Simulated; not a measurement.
# Geometry relaxation of MoS2 (part 1 of 3)

System: MoS2 (6 atoms in the cell).
Method: DFT PBE, spin-orbit coupling, plane waves, PAW.

The structure derives from an entry of the Crystallography Open Database. It belongs to a series of runs on one base structure; here: volume 21.396 Å³/atom. Figures and captions count atoms from 1; the log counts them from 0 in places.

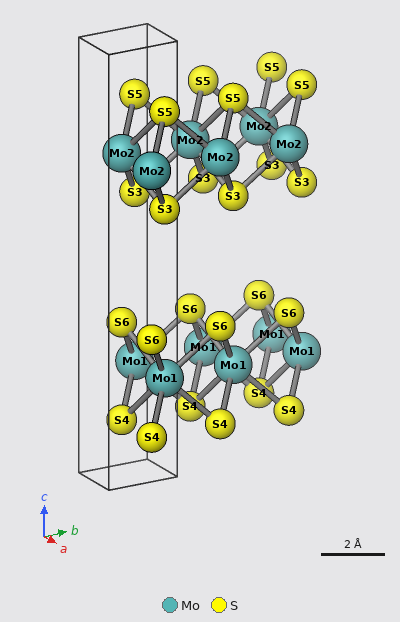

Figure 1. The structure as given in the input (ball-and-stick view of the cell of the calculation, repeated 2 × 3 × 1, seen slightly off an axis; atoms are numbered from 1 in the order of the input). An atom can appear more than once, as a periodic image. Near neighbours in the periodic cell (some may lie outside the picture): Mo has 6 S at 2.45 Å; S has 3 Mo at 2.45 Å.

## The input
```yaml
crystal:
  lattice:
    - [3.2341100129, 0.0, 0.0]
    - [-1.6170550064, 2.8008214298, 0.0]
    - [0.0, 0.0, 14.172404351]
  atoms:
    - { symbol: Mo, position: [0.3333333333, 0.6666666667, 0.25], spin: 0.05, spin_axis: [0.0, 0.0, 1.0] }
    - { symbol: Mo, position: [0.6666666667, 0.3333333333, 0.75], spin: 0.05, spin_axis: [0.0, 0.0, 1.0] }
    - { symbol: S, position: [0.3333333333, 0.6666666667, 0.6378833597] }
    - { symbol: S, position: [0.6666666667, 0.3333333333, 0.1378833597] }
    - { symbol: S, position: [0.3333333333, 0.6666666667, 0.8621166403] }
    - { symbol: S, position: [0.6666666667, 0.3333333333, 0.3621166403] }
basis:
  ecutwfc: 420
  ecutrho_ratio: 4
kpoints:
  mp_grid: { grid: [8, 8, 2] }
hamiltonian:
  xc: pbe
scf:
  occupations: { method: gaussian, width: 0.05 }
output:
  forces: true
  stress: true
  eigenvalues: true
  populations: true
magnetization:
  noncollinear: true
  spin_orbit: true
relax:
  f_tol: 0.04
  max_steps: 40
  cell: { stress_tol: 0.4, fix: [volume] }
```

Hardware: 4 threads of Arm Neoverse V1, 24 GiB of memory available, shared host.

Launch command:
```bash
dft run input.yaml --threads 4 --pin off --max-ram 7168MiB --backend cpu --events-out ev --progress --plain --runs-dir out
```

## Log
```
Engine: dft, aarch64-unknown-linux-gnu
Pseudopotentials: kind: paw_fr
Pseudopotential: Mo, paw_fr, valence charge 14, recommended cutoff 420 eV (normal), Mo.paw#standard-fr
Pseudopotential: S, paw_fr, valence charge 6, recommended cutoff 420 eV (normal), S.paw#standard-fr
Functional definition: PBE
  parameter kappa = 0.804
  parameter beta = 0.06672455060314922
  exchange = pbe_x(kappa = kappa, mu = beta*pi^2/3)
  correlation = pbe_c(beta = beta)
Crystal: 6 atoms, lattice volume = 128.376 Å³
Basis set: ecut = 420 eV, 2567 PW (Γ), exchange–correlation on 48×48×192 points (8 copies of the dense FFT grid, shifted against one another)
Bands: 64, of which v1, the nominal top of the filled ones, is band 52 counted from 1 (51 counted from 0)
Symmetry: 12 space group operations + 12 with time reversal
Magnetic group: BNS 194.270 (UNI 1500), of the structure as read, at distance tolerance 5.0e-5 Å
k-points: 20 of 128 (time reversal used)
Projection manifold: j_resolved (fully-relativistic pseudo-atomic orbitals)
Non-local potential: Mo, projectors of the file, l = 0: 3, l = 1: 4, l = 2: 4, l = 3: 2
Non-local potential: S, projectors of the file, l = 0: 2, l = 1: 4, l = 2: 4
PAW form: soft (Blöchl's): semilocal exchange-correlation on the pseudo side does not see the compensation charge
PAW one-centre angular grid: Mo, 590 points (default); XC on 64 Gauss nodes
PAW one-centre angular grid: S, 110 points (default); XC on 64 Gauss nodes
Initial density: superposition of atomic densities (chi_scale 0.1, normalization cell)
Starting moments: Σ|m| = 0.1 μB on 2 of 6 sites
Initial wavefunctions: pseudopotential atomic-orbital guess
Functional: x = pbe(κ = 0.804, μ = 0.2195149727645171), c = pbe(β = 0.06672455060314922)
SCF iter   1: F=—  HF=-13531.104360 eV  |F-HF|=—  |Δ(HF+E_count)|=         —  Δρ=8.48e-2  dr2=1.54e1  dr2_m=1.86e-3  ethr=3.10e-3  |M|=3.52e-5 ∫|m|=2.28e-2 μB  |m|>n=0.0e0 m-floor=0.0e0 τ_xc=1.1e-16 mc-row=0.0e0  β_m=0.30  ⟨swp⟩=5.8  Hψ=5664  notcnv=0
preconditioner: auto → Resta (q_TF=auto, 2.347 Å⁻¹)  ε∞=6.5  [insulator: Δε(μ)=1.273 eV  Ē_g=8.364 eV  σ=0.050 eV  W_gap=1.00  n_scr=28 (ndim 8)  ℏωp=19.7 eV  f_vac=0.113  D(μ)=0.00/eV (n_scr^D=0)  ε∞_Penn≈6.5]
spin=Noncollinear: Resta preconditioning applied to the charge; magnetization (m_x, m_y, m_z) channels mix plain (no charge-response kernel on spin).
SCF iter   2: F=—  HF=-13528.372535 eV  |F-HF|=—  |Δ(HF+E_count)|=    2.73e0  Δρ=3.61e-2  dr2=1.85e0  dr2_m=9.08e-4  ethr=3.10e-3  |M|=2.08e-5 ∫|m|=2.24e-2 μB  |m|>n=0.0e0 m-floor=0.0e0 τ_xc=2.7e-7 mc-row=0.0e0  β_m=0.30  ⟨swp⟩=3.0  Hψ=2734  notcnv=0  defer=92
SCF iter   3: F=—  HF=-13528.023493 eV  |F-HF|=—  |Δ(HF+E_count)|=   3.49e-1  Δρ=1.89e-2  dr2=6.68e-1  dr2_m=4.70e-4  ethr=3.10e-3  |M|=3.56e-6 ∫|m|=1.95e-2 μB  |m|>n=0.0e0 m-floor=0.0e0 τ_xc=2.6e-7 mc-row=0.0e0  β_m=0.30  ⟨swp⟩=2.7  Hψ=2035  notcnv=0  defer=88
SCF iter   4: F=—  HF=-13527.911954 eV  |F-HF|=—  |Δ(HF+E_count)|=   1.12e-1  Δρ=8.29e-3  dr2=1.64e-1  dr2_m=2.57e-4  ethr=1.29e-3  |M|=1.25e-5 ∫|m|=1.55e-2 μB  |m|>n=0.0e0 m-floor=0.0e0 τ_xc=2.0e-7 mc-row=0.0e0  β_m=0.30  ⟨swp⟩=2.5  Hψ=2011  notcnv=0  defer=88
SCF iter   5: F=—  HF=-13527.894973 eV  |F-HF|=—  |Δ(HF+E_count)|=   1.70e-2  Δρ=4.10e-3  dr2=3.96e-2  dr2_m=1.39e-4  ethr=3.15e-4  |M|=8.64e-6 ∫|m|=1.28e-2 μB  |m|>n=0.0e0 m-floor=0.0e0 τ_xc=1.5e-7 mc-row=0.0e0  β_m=0.30  ⟨swp⟩=2.4  Hψ=2106  notcnv=0  defer=88
SCF iter   6: F=—  HF=-13527.893047 eV  |F-HF|=—  |Δ(HF+E_count)|=   1.93e-3  Δρ=2.50e-3  dr2=1.40e-2  dr2_m=7.82e-5  ethr=7.61e-5  |M|=6.48e-6 ∫|m|=1.02e-2 μB  |m|>n=0.0e0 m-floor=0.0e0 τ_xc=1.1e-7 mc-row=0.0e0  β_m=0.30  ⟨swp⟩=2.1  Hψ=1963  notcnv=0  defer=88
SCF iter   7: F=—  HF=-13527.891985 eV  |F-HF|=—  |Δ(HF+E_count)|=   1.06e-3  Δρ=1.29e-3  dr2=4.35e-3  dr2_m=4.36e-5  ethr=2.69e-5  |M|=3.99e-6 ∫|m|=8.37e-3 μB  |m|>n=0.0e0 m-floor=0.0e0 τ_xc=7.7e-8 mc-row=0.0e0  β_m=0.30  ⟨swp⟩=2.0  Hψ=1771  notcnv=0  defer=88
Mixer restart at iter 7: flushing history
spin-set hold released at iteration 7 (site moments contracting): the magnetisation degrees of freedom join the quasi-Newton model from the next iteration; the mixer history was flushed
SCF iter   8: F=—  HF=-13527.891806 eV  |F-HF|=—  |Δ(HF+E_count)|=   1.79e-4  Δρ=7.19e-4  dr2=7.05e-4  dr2_m=2.48e-5  ethr=8.36e-6  |M|=3.18e-6 ∫|m|=6.77e-3 μB  |m|>n=0.0e0 m-floor=0.0e0 τ_xc=5.3e-8 mc-row=0.0e0  β_m=0.37  ⟨swp⟩=1.9  Hψ=1441  notcnv=0  defer=88
SCF iter   9: F=—  HF=-13527.892092 eV  |F-HF|=—  |Δ(HF+E_count)|=   2.86e-4  Δρ=4.60e-4  dr2=3.40e-4  dr2_m=9.64e-6  ethr=1.36e-6  |M|=1.82e-6 ∫|m|=4.81e-3 μB  |m|>n=0.0e0 m-floor=0.0e0 τ_xc=2.8e-8 mc-row=0.0e0  β_m=0.54  ⟨swp⟩=1.3  Hψ=1213  notcnv=0  defer=88
SCF iter  10: F=—  HF=-13527.892468 eV  |F-HF|=—  |Δ(HF+E_count)|=   3.76e-4  Δρ=1.11e-4  dr2=4.65e-5  dr2_m=2.13e-7  ethr=6.54e-7  |M|=1.36e-7 ∫|m|=1.21e-3 μB  |m|>n=0.0e0 m-floor=0.0e0 τ_xc=2.1e-9 mc-row=0.0e0  β_m=0.83  ⟨swp⟩=2.0  Hψ=1716  notcnv=0  defer=88
SCF iter  11: F=—  HF=-13527.892501 eV  |F-HF|=—  |Δ(HF+E_count)|=   3.26e-5  Δρ=4.04e-5  dr2=4.22e-6  dr2_m=2.19e-8  ethr=8.95e-8  |M|=3.44e-8 ∫|m|=2.78e-4 μB  |m|>n=0.0e0 m-floor=0.0e0 τ_xc=2.5e-10 mc-row=0.0e0  β_m=0.81  ⟨swp⟩=2.1  Hψ=1985  notcnv=0  defer=88
SCF iter  12: F=—  HF=-13527.892501 eV  |F-HF|=—  |Δ(HF+E_count)|=   1.92e-7  Δρ=4.44e-6  dr2=1.90e-8  dr2_m=2.80e-9  ethr=1.92e-10  |M|=5.58e-9 ∫|m|=1.36e-4 μB  |m|>n=0.0e0 m-floor=0.0e0 τ_xc=3.8e-11 mc-row=0.0e0  β_m=0.90  ⟨swp⟩=10.6  Hψ=6724  notcnv=0
SCF iter  13: F=—  HF=-13527.892501 eV  |F-HF|=—  |Δ(HF+E_count)|=   3.46e-8  Δρ=1.04e-6  dr2=1.78e-9  dr2_m=3.05e-10  ethr=3.66e-11  |M|=2.13e-10 ∫|m|=4.74e-5 μB  |m|>n=0.0e0 m-floor=0.0e0 τ_xc=2.9e-12 mc-row=0.0e0  β_m=0.95  ⟨swp⟩=3.6  Hψ=3612  notcnv=0
SCF iter  14: F=-13527.892501 eV  HF=-13527.892501 eV  |F-HF|=1.11e-10  |Δ(HF+E_count)|=   3.03e-9  Δρ=2.50e-7  dr2=1.02e-10  dr2_m=1.24e-11  ethr=3.43e-12  |M|=4.46e-10 ∫|m|=1.02e-5 μB  |m|>n=0.0e0 m-floor=0.0e0 τ_xc=1.9e-14 mc-row=0.0e0  ⟨swp⟩=3.0  Hψ=2757  notcnv=0
the search or the solves at the SCF's close seem to have found levels that the self-consistency loop had missed (the run counts 1). By its estimate they hold under 1e-12 electrons; where the run keeps them, the occupations were computed again with them
WARN: the starting moments were not kept: the SCF closed with an absolute magnetisation of 1.0e-5 μB, where they sum to 0.1 μB in size (2 sites). That is at most 0.1 of that sum. Measured as dr2_m measures the in/out step, that magnetisation stands 5.9e-12 eV from none, at or under the dr2_threshold of 1.0e-7 eV: it is no larger than a step whose dr2_m would equal this threshold. The system may hold no moment; this SCF shows only that its start led to no more than that. To try another start: raise the starting moments (crystal.atoms[].spin, magnetization.per_species, magnetization.initial_magnetization, or on a non-collinear deck that types none of these the spinor_matrix: blocks that start its atoms; where the total moment is fixed, keep their sum and leave initial_magnetization as it is; typed ones take the place of any that the run laid by itself, positive ones on a crystal's lanthanoids without a Hubbard term where scf.initial_density.shell_occupations: [] is typed) or, if the notice of its spin-set hold's release reads "site moments contracting" or "site moments show no strong build", lengthen the hold (scf.mixing.spin_hold: { on: { confirm: 4 } }). Each may lead to a state that holds a moment. A second SCF, from the converged charge density, with the starting moments and any scf.initial_density.shell_occupations laid on it anew, would have followed, and was not run: the deck does not ask for one (magnetization.retry_lost_moments is false, the default). To let it run, set magnetization.retry_lost_moments: true and run the deck again, where that key's refused combinations let it; where memory then withholds it, that run's warning says so.
SCF 1 converged in 14 iterations: F = -13527.892501 eV  dr2 = 1.02e-10
  greatest PAW one-centre occupation: 0.998 electrons in one spin orbital (limit 2), on the Mo atom at site 1 (counted from 0), in its partial waves of l = 0
relax step   1: F+E_penalty+E_count = -13527.89250070 eV  Δ(F+E_penalty+E_count) = +0.000e0 eV  max|allowed force component| = 7.328e-1 eV/Å  Δτ_max = 0.0000 Å  P = -5.329 GPa  Ω = 128.376 Å³  fix = [volume]  reactions: volume -5.329 GPa  (14 SCF iters, dr2 threshold 1.00e-7 eV, accepted)
Basis set: ecut = 420 eV, 2509 PW (Γ), exchange–correlation on 48×48×192 points (8 copies of the dense FFT grid, shifted against one another)
Projection manifold: j_resolved (fully-relativistic pseudo-atomic orbitals)
Initial density: handed on by an earlier stage of this run
Starting moments: Σ|m| = 0.1 μB on 2 of 6 sites; this step starts from the density that it was given
Initial wavefunctions: those handed on with the density
iter 1 solved again at ethr=3.18e-4 eV; its pass at ethr=3.10e-3 eV (dr2=1.65e-1 eV) is discarded
SCF iter   1: F=—  HF=-13528.009672 eV  |F-HF|=—  |Δ(HF+E_count)|=         —  Δρ=8.09e-3  dr2=1.71e-1  dr2_m=9.74e-7  ethr=3.18e-4  |M|=3.76e-8 ∫|m|=6.84e-4 μB  |m|>n=0.0e0 m-floor=0.0e0 τ_xc=2.0e-11 mc-row=0.0e0  β_m=0.30  ⟨swp⟩=1.5  Hψ=6656  notcnv=0
preconditioner: auto → Resta (q_TF=auto, 2.347 Å⁻¹)  ε∞=7.6  [insulator: Δε(μ)=1.404 eV  Ē_g=7.667 eV  σ=0.050 eV  W_gap=1.00  n_scr=28 (ndim 8)  ℏωp=19.7 eV  f_vac=0.180  D(μ)=0.00/eV (n_scr^D=0)  ε∞_Penn≈7.6]
spin=Noncollinear: Resta preconditioning applied to the charge; magnetization (m_x, m_y, m_z) channels mix plain (no charge-response kernel on spin).
SCF iter   2: F=—  HF=-13527.989581 eV  |F-HF|=—  |Δ(HF+E_count)|=   2.01e-2  Δρ=4.34e-3  dr2=2.69e-2  dr2_m=5.59e-7  ethr=3.18e-4  |M|=1.02e-7 ∫|m|=5.39e-4 μB  |m|>n=0.0e0 m-floor=0.0e0 τ_xc=2.8e-10 mc-row=0.0e0  β_m=0.38  ⟨swp⟩=2.1  Hψ=1769  notcnv=0
SCF iter   3: F=—  HF=-13527.985952 eV  |F-HF|=—  |Δ(HF+E_count)|=   3.63e-3  Δρ=2.34e-3  dr2=5.78e-3  dr2_m=1.91e-7  ethr=5.17e-5  |M|=2.10e-8 ∫|m|=3.38e-4 μB  |m|>n=0.0e0 m-floor=0.0e0 τ_xc=2.9e-10 mc-row=0.0e0  β_m=0.60  ⟨swp⟩=1.3  Hψ=1350  notcnv=0
SCF iter   4: F=—  HF=-13527.985130 eV  |F-HF|=—  |Δ(HF+E_count)|=   8.22e-4  Δρ=2.82e-4  dr2=7.67e-5  dr2_m=1.50e-9  ethr=1.11e-5  |M|=5.38e-8 ∫|m|=5.73e-5 μB  |m|>n=0.0e0 m-floor=0.0e0 τ_xc=4.0e-11 mc-row=0.0e0  β_m=0.80  ⟨swp⟩=2.0  Hψ=1972  notcnv=0
SCF iter   5: F=—  HF=-13527.985164 eV  |F-HF|=—  |Δ(HF+E_count)|=   3.41e-5  Δρ=7.56e-5  dr2=1.17e-5  dr2_m=7.25e-11  ethr=1.47e-7  |M|=3.91e-8 ∫|m|=1.63e-5 μB  |m|>n=0.0e0 m-floor=0.0e0 τ_xc=4.8e-12 mc-row=0.0e0  β_m=0.90  ⟨swp⟩=2.0  Hψ=1866  notcnv=0
SCF iter   6: F=—  HF=-13527.985174 eV  |F-HF|=—  |Δ(HF+E_count)|=   9.91e-6  Δρ=1.94e-5  dr2=1.72e-6  dr2_m=6.86e-13  ethr=2.25e-8  |M|=3.56e-8 ∫|m|=2.56e-6 μB  |m|>n=0.0e0 m-floor=0.0e0 τ_xc=3.3e-13 mc-row=0.0e0  β_m=0.95  ⟨swp⟩=2.0  Hψ=1846  notcnv=0
SCF iter   7: F=-13527.985175 eV  HF=-13527.985175 eV  |F-HF|=1.94e-9  |Δ(HF+E_count)|=   1.29e-6  Δρ=6.50e-6  dr2=2.32e-7  dr2_m=7.68e-14  ethr=1.15e-9  |M|=6.61e-11 ∫|m|=3.52e-7 μB  |m|>n=0.0e0 m-floor=0.0e0 τ_xc=3.3e-16 mc-row=0.0e0  ⟨swp⟩=7.0  Hψ=5014  notcnv=0
the starting moments were not kept: the SCF closed with an absolute magnetisation of 3.5e-7 μB, where they sum to 0.1 μB in size (2 sites). That is at most 0.1 of that sum. Measured as dr2_m measures the in/out step, that magnetisation stands 6.8e-15 eV from none, at or under the dr2_threshold of 6.0e-7 eV: it is no larger than a step whose dr2_m would equal this threshold.
SCF 2 converged in 7 iterations: F = -13527.985175 eV  dr2 = 2.32e-7
  greatest PAW one-centre occupation: 0.998 electrons in one spin orbital (limit 2), on the Mo atom at site 0 (counted from 0), in its partial waves of l = 0
relax step   2: F+E_penalty+E_count = -13527.98517532 eV  Δ(F+E_penalty+E_count) = -9.267e-2 eV  max|allowed force component| = 3.432e-1 eV/Å  Δτ_max = 0.0890 Å  P = +1.355 GPa  Ω = 128.376 Å³  fix = [volume]  reactions: volume +1.355 GPa  (7 SCF iters, dr2 threshold 6.00e-7 eV, accepted)
Basis set: ecut = 420 eV, 2545 PW (Γ), exchange–correlation on 48×48×192 points (8 copies of the dense FFT grid, shifted against one another)
Projection manifold: j_resolved (fully-relativistic pseudo-atomic orbitals)
iter 1 solved again at ethr=3.58e-6 eV; its pass at ethr=3.10e-3 eV (dr2=1.86e-3 eV) is discarded
SCF iter   1: F=—  HF=-13527.996586 eV  |F-HF|=—  |Δ(HF+E_count)|=         —  Δρ=1.24e-3  dr2=1.74e-3  dr2_m=4.52e-8  ethr=3.58e-6  |M|=4.57e-8 ∫|m|=1.45e-4 μB  |m|>n=0.0e0 m-floor=0.0e0 τ_xc=5.2e-11 mc-row=0.0e0  β_m=0.30  ⟨swp⟩=2.2  Hψ=6792  notcnv=0
preconditioner: auto → Resta (q_TF=auto, 2.347 Å⁻¹)  ε∞=7.6  [insulator: Δε(μ)=1.662 eV  Ē_g=7.664 eV  σ=0.050 eV  W_gap=1.00  n_scr=28 (ndim 8)  ℏωp=19.7 eV  f_vac=0.174  D(μ)=0.00/eV (n_scr^D=0)  ε∞_Penn≈7.6]
spin=Noncollinear: Resta preconditioning applied to the charge; magnetization (m_x, m_y, m_z) channels mix plain (no charge-response kernel on spin).
SCF iter   2: F=—  HF=-13527.996346 eV  |F-HF|=—  |Δ(HF+E_count)|=   2.41e-4  Δρ=8.74e-4  dr2=8.72e-4  dr2_m=2.53e-8  ethr=3.34e-6  |M|=2.76e-8 ∫|m|=1.19e-4 μB  |m|>n=0.0e0 m-floor=0.0e0 τ_xc=2.9e-11 mc-row=0.0e0  β_m=0.63  ⟨swp⟩=1.0  Hψ=1280  notcnv=0
SCF iter   3: F=—  HF=-13527.996135 eV  |F-HF|=—  |Δ(HF+E_count)|=   2.11e-4  Δρ=2.24e-4  dr2=8.68e-5  dr2_m=1.40e-9  ethr=1.68e-6  |M|=3.31e-8 ∫|m|=3.66e-5 μB  |m|>n=0.0e0 m-floor=0.0e0 τ_xc=1.3e-11 mc-row=0.0e0  β_m=0.62  ⟨swp⟩=2.0  Hψ=1864  notcnv=0
SCF iter   4: F=—  HF=-13527.996088 eV  |F-HF|=—  |Δ(HF+E_count)|=   4.64e-5  Δρ=7.94e-5  dr2=1.20e-5  dr2_m=9.77e-11  ethr=1.67e-7  |M|=3.28e-8 ∫|m|=1.26e-5 μB  |m|>n=0.0e0 m-floor=0.0e0 τ_xc=2.6e-12 mc-row=0.0e0  β_m=0.81  ⟨swp⟩=2.1  Hψ=1686  notcnv=0
SCF iter   5: F=—  HF=-13527.996087 eV  |F-HF|=—  |Δ(HF+E_count)|=   1.46e-6  Δρ=3.50e-5  dr2=2.73e-6  dr2_m=1.16e-12  ethr=2.31e-8  |M|=6.40e-9 ∫|m|=1.60e-6 μB  |m|>n=0.0e0 m-floor=0.0e0 τ_xc=5.5e-13 mc-row=0.0e0  β_m=0.90  ⟨swp⟩=3.0  Hψ=2320  notcnv=0
SCF iter   6: F=—  HF=-13527.996086 eV  |F-HF|=—  |Δ(HF+E_count)|=   3.15e-7  Δρ=1.49e-5  dr2=8.32e-7  dr2_m=3.70e-14  ethr=5.25e-9  |M|=3.38e-8 ∫|m|=4.45e-7 μB  |m|>n=0.0e0 m-floor=0.0e0 τ_xc=8.3e-14 mc-row=0.0e0  β_m=0.90  ⟨swp⟩=2.1  Hψ=2108  notcnv=0
SCF iter   7: F=-13527.996086 eV  HF=-13527.996086 eV  |F-HF|=1.07e-7  |Δ(HF+E_count)|=  2.31e-10  Δρ=7.15e-6  dr2=1.75e-7  dr2_m=3.16e-14  ethr=1.15e-9  |M|=2.22e-11 ∫|m|=2.22e-7 μB  |m|>n=0.0e0 m-floor=0.0e0 τ_xc=3.2e-16 mc-row=0.0e0  ⟨swp⟩=4.2  Hψ=3603  notcnv=0
the starting moments were not kept: the SCF closed with an absolute magnetisation of 2.2e-7 μB, where they sum to 0.1 μB in size (2 sites). That is at most 0.1 of that sum. Measured as dr2_m measures the in/out step, that magnetisation stands 5.1e-15 eV from none, at or under the dr2_threshold of 6.0e-7 eV: it is no larger than a step whose dr2_m would equal this threshold.
SCF 3 converged in 7 iterations: F = -13527.996086 eV  dr2 = 1.75e-7
relax step   3: F+E_penalty+E_count = -13527.99608626 eV  Δ(F+E_penalty+E_count) = -1.091e-2 eV  max|allowed force component| = 8.435e-2 eV/Å  Δτ_max = 0.0158 Å  P = -0.039 GPa  Ω = 128.376 Å³  energy of the carried Pulay correction = +3.359e-17 eV  fix = [volume]  reactions: volume -0.039 GPa  (7 SCF iters, dr2 threshold 6.00e-7 eV, accepted)
Projection manifold: j_resolved (fully-relativistic pseudo-atomic orbitals)
iter 1 solved again at ethr=2.03e-6 eV; its pass at ethr=3.10e-3 eV (dr2=1.06e-3 eV) is discarded
```

Timing: the PBE fixed-volume relaxation with spin-orbit coupling behind this (6 atoms in its input) took 85 s of wall time on 4 threads of Arm Neoverse V1. The machine was shared, so the time is rough. The program was a development build.
